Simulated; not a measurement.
## Single-point calculation of SrTiO3

The run: single-point calculation of SrTiO3 (Pm-3m, 5 atoms in the cell). Method and program: DFT PBE, scalar-relativistic, plane waves, PAW, no spin polarisation.

The structure derives from a Materials Project entry. It belongs to a series of runs on one base structure; here: band edges sought over the zone. Figures and captions count atoms from 1; the log counts them from 0 in places.

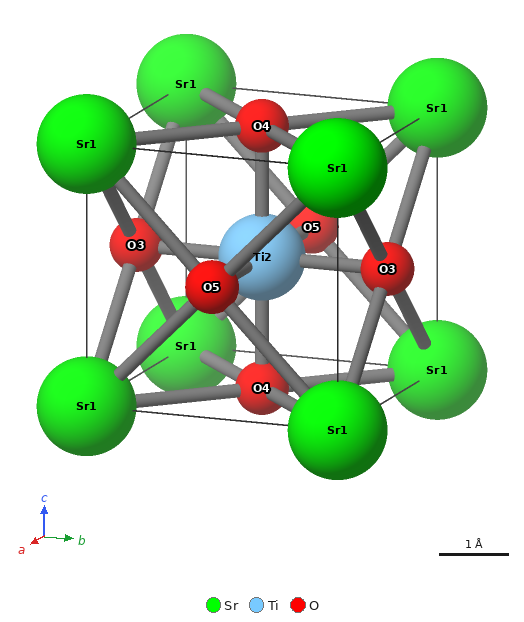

Figure 1. The structure (ball-and-stick view of the cell of the calculation, seen slightly off an axis; atoms are numbered from 1 in the order of the input).

**Input**
```yaml
crystal:
  lattice:
    - [3.9364351278, 0.0, 0.0]
    - [0.0, 3.9364351278, 0.0]
    - [0.0, 0.0, 3.9364351278]
  atoms:
    - { symbol: Sr, position: [0.0, 0.0, 0.0] }
    - { symbol: Ti, position: [0.5, 0.5, 0.5] }
    - { symbol: O, position: [0.5, 0.0, 0.5] }
    - { symbol: O, position: [0.5, 0.5, 0.0] }
    - { symbol: O, position: [0.0, 0.5, 0.5] }
basis:
  ecutwfc: 420
  xc_grid: 2
kpoints:
  mp_grid: { grid: [6, 6, 6] }
  band_path: { path: [VBM, CBM], npoints: 2 }
hamiltonian:
  xc: pbe
scf:
  occupations: { method: gaussian, width: 0.02 }
output:
  forces: true
  stress: true
  eigenvalues: true
```

Machine: 8 threads of Arm Neoverse V2, 24 GiB of memory available, shared host.

Launch command:
```bash
dft run input.yaml --threads 8 --pin off --max-ram 16384MiB --backend cpu --events-out ev --progress --plain --runs-dir out
```

**What the program printed**
```
Engine: dft, aarch64-unknown-linux-gnu
Pseudopotentials: kind: paw
Pseudopotential: Sr, paw, valence charge 10, recommended cutoff 420 eV (normal), Sr.paw
Pseudopotential: Ti, paw, valence charge 12, recommended cutoff 420 eV (normal), Ti.paw
Pseudopotential: O, paw, valence charge 6, recommended cutoff 420 eV (normal), O.paw
Functional definition: PBE
  parameter kappa = 0.804
  parameter beta = 0.06672455060314922
  exchange = pbe_x(kappa = kappa, mu = beta*pi^2/3)
  correlation = pbe_c(beta = beta)
Crystal: 5 atoms, lattice volume = 60.997 Å³
Basis set: ecut = 420 eV, 1213 PW (Γ), exchange–correlation on 54×54×54 points (8 copies of the dense FFT grid, shifted against one another)
Bands: 25, of which v1, the nominal top of the filled ones, is band 20 counted from 1 (19 counted from 0)
Symmetry: 48 space group operations
Space group: Pm-3m (ITA 221), of the structure as read, at distance tolerance 3.9e-5 Å
k-points: 20 of 216
Non-local potential: Sr, projectors of the file, l = 0: 3, l = 1: 2, l = 2: 2
Non-local potential: Ti, projectors of the file, l = 0: 3, l = 1: 2, l = 2: 3, l = 3: 1
Non-local potential: O, projectors of the file, l = 0: 2, l = 1: 2, l = 2: 1
PAW form: soft (Blöchl's): semilocal exchange-correlation on the pseudo side does not see the compensation charge
PAW one-centre angular grid: Sr, 110 points (default); XC on 64 Gauss nodes
PAW one-centre angular grid: Ti, 590 points (default); XC on 64 Gauss nodes
PAW one-centre angular grid: O, 110 points (default); XC on 64 Gauss nodes
Initial density: superposition of atomic densities (neutral atoms: chi_scale 0, normalization atom), corrected by the library's trained network
Initial wavefunctions: pseudopotential atomic-orbital guess
Functional: x = pbe(κ = 0.804, μ = 0.2195149727645171), c = pbe(β = 0.06672455060314922)
SCF iter   1: F=—  HF=-7754.485173 eV  |F-HF|=—  |Δ(HF+E_count)|=         —  Δρ=1.95e-3  dr2=1.39e-3  ethr=1.77e-3  ⟨swp⟩=7.5  Hψ=2682  notcnv=0
preconditioner: auto → Resta (q_TF=auto, 2.543 Å⁻¹)  ε∞=5.6  [insulator: Δε(μ)=1.822 eV  Ē_g=12.079 eV  σ=0.020 eV  W_gap=1.00  n_scr=18 (ndim 8)  ℏωp=26.0 eV  f_vac=0.000  D(μ)=0.00/eV (n_scr^D=0)  ε∞_Penn≈5.6]
SCF iter   2: F=—  HF=-7754.487561 eV  |F-HF|=—  |Δ(HF+E_count)|=   2.39e-3  Δρ=8.84e-4  dr2=2.16e-4  ethr=3.47e-6  ⟨swp⟩=3.1  Hψ=1096  notcnv=0  defer=9
SCF iter   3: F=—  HF=-7754.487687 eV  |F-HF|=—  |Δ(HF+E_count)|=   1.26e-4  Δρ=2.06e-4  dr2=1.81e-5  ethr=5.40e-7  ⟨swp⟩=2.5  Hψ=720  notcnv=0  defer=12
SCF iter   4: F=—  HF=-7754.487047 eV  |F-HF|=—  |Δ(HF+E_count)|=   6.40e-4  Δρ=6.30e-5  dr2=3.09e-6  ethr=4.54e-8  ⟨swp⟩=2.0  Hψ=862  notcnv=0  defer=11
SCF iter   5: F=—  HF=-7754.487047 eV  |F-HF|=—  |Δ(HF+E_count)|=   2.36e-7  Δρ=2.28e-5  dr2=4.81e-7  ethr=7.72e-9  ⟨swp⟩=1.9  Hψ=511  notcnv=0  defer=11
SCF iter   6: F=-7754.487047 eV  HF=-7754.487047 eV  |F-HF|=2.73e-8  |Δ(HF+E_count)|=   5.07e-8  Δρ=5.02e-6  dr2=3.55e-8  ethr=2.50e-10  ⟨swp⟩=8.8  Hψ=2301  notcnv=0
SCF 1 converged in 6 iterations: F = -7754.487047 eV  dr2 = 3.55e-8
  greatest PAW one-centre occupation: 0.999 electrons in one spin orbital (limit 2), on the Ti atom at site 1 (counted from 0), in its partial waves of l = 0
NSCF: frozen V_eff on 20 k-points
NSCF: frozen V_eff on 20 k-points
NSCF: frozen V_eff on 20 k-points
NSCF: frozen V_eff on 20 k-points
NSCF: frozen V_eff on 4 k-points
NSCF: frozen V_eff on 6 k-points
NSCF: frozen V_eff on 6 k-points
NSCF: frozen V_eff on 6 k-points
NSCF: frozen V_eff on 6 k-points
NSCF: frozen V_eff on 3 k-points
NSCF: frozen V_eff on 3 k-points
SCF converged after 6 iterations
Free energy (F): -7754.487047 eV
Harris-Foulkes:  -7754.487047 eV  (|F-HF|=2.73e-8)
Internal energy: -7754.487047 eV  (E = F + TS)
E sigma→0 (E₀):  -7754.487047 eV
Fermi energy:    10.579529 eV
--- Per-component energies (eV) ---
  E_band       = -218.273122
  E_kinetic    = 1045.747396
  E_local      = -2414.611594  (includes V_loc(G=0)·N_el)
  E_nonlocal   = 347.836593
  E_hartree    = 844.077960
  E_xc         = -495.949362
  E_vxc        = -571.535673  (∫ρ·V_xc dr)
  E_paw        = -4213.382300  (= ΣΔE_a)
  E_vpaw       = -313.869065  (= ΣTr[D̂ρ^β])
  E_aug_tail   = 0.007474  (compensation charges beyond the density's cutoff)
  E_ewald      = -2868.213214
  E_smearing   = -0.000000  (= −TS)
  E_closure    = 0.000000  (closes the sum)
  Σ components = -7754.487047   (vs F -7754.487047, Δ=0.00e0)
--- Forces (eV/Å), atoms counted from 1 ---
  atom   1  Sr    -0.00000000    -0.00000000     0.00000000
  atom   2  Ti     0.00000000     0.00000000     0.00000000
  atom   3  O      0.00000000    -0.00000000     0.00000000
  atom   4  O      0.00000000     0.00000000     0.00000000
  atom   5  O      0.00000000     0.00000000     0.00000000
  max |Σ_I F_I| component: 1.02e-28 eV/Å
--- Stress (GPa, compression-positive) ---
        0.005316       0.000000       0.000000
        0.000000       0.005316       0.000000
        0.000000       0.000000       0.005316
  P = ⅓ Tr σ = 0.0053 GPa (0.053 kbar)
--- Band table (eV; the first three rows and the last of 20) ---
  k-point 0: bands = ["-46.8352", "-23.1296", "-23.0802", "-23.0802", "-23.0802", "-7.6714", "-6.7086", "-6.7086", "-5.1171", "-5.1171", "-5.1171", "6.8672", "6.8672", "6.8672", "8.5274", "8.5274", "8.5274", "9.3006", "9.3006", "9.3006", "11.4998", "11.4998", "11.4998", "13.8358", "13.8358"]
  k-point 1: bands = ["-46.8349", "-23.1636", "-23.0796", "-23.0796", "-23.0566", "-7.6860", "-6.7072", "-6.6995", "-5.1064", "-5.1064", "-4.9526", "6.5275", "6.8554", "6.8554", "8.2009", "8.2009", "8.3103", "8.5658", "9.1569", "9.1569", "11.5372", "12.0485", "12.0485", "13.8392", "14.5572"]
  k-point 2: bands = ["-46.8343", "-23.2097", "-23.0782", "-23.0782", "-23.0312", "-7.7965", "-6.6813", "-6.5480", "-5.0848", "-5.0848", "-4.6825", "5.8048", "6.8511", "6.8511", "7.5894", "7.6389", "7.6389", "7.9298", "8.9964", "8.9964", "11.6145", "12.9391", "12.9391", "13.8441", "15.5602"]
  k-point 19: bands = ["-46.8319", "-23.1375", "-23.1375", "-23.1375", "-23.0753", "-6.3862", "-6.3862", "-6.3862", "-5.3591", "-5.3591", "-5.3591", "5.0879", "5.5857", "5.5857", "6.0056", "6.0056", "6.0056", "9.6592", "9.6592", "9.6592", "13.9958", "13.9958", "13.9958", "16.5426", "16.5426"]
```

**Summary**

- outcome: converged
- space group (tolerance 0.01 Å): Pm-3m (221)
- electrons treated: 40
- free energy: −7754.4870 eV
- Fermi energy: 10.580 eV
- gap on the k-point mesh: 1.84 eV
- gap on the band path: 1.84 eV
- pressure: 0.01 GPa
- largest force (length of the vector): under 0.001 eV/Å
- wall time: 1.2 s (CPU time 6.5 s)
- peak memory: 0.39 GiB
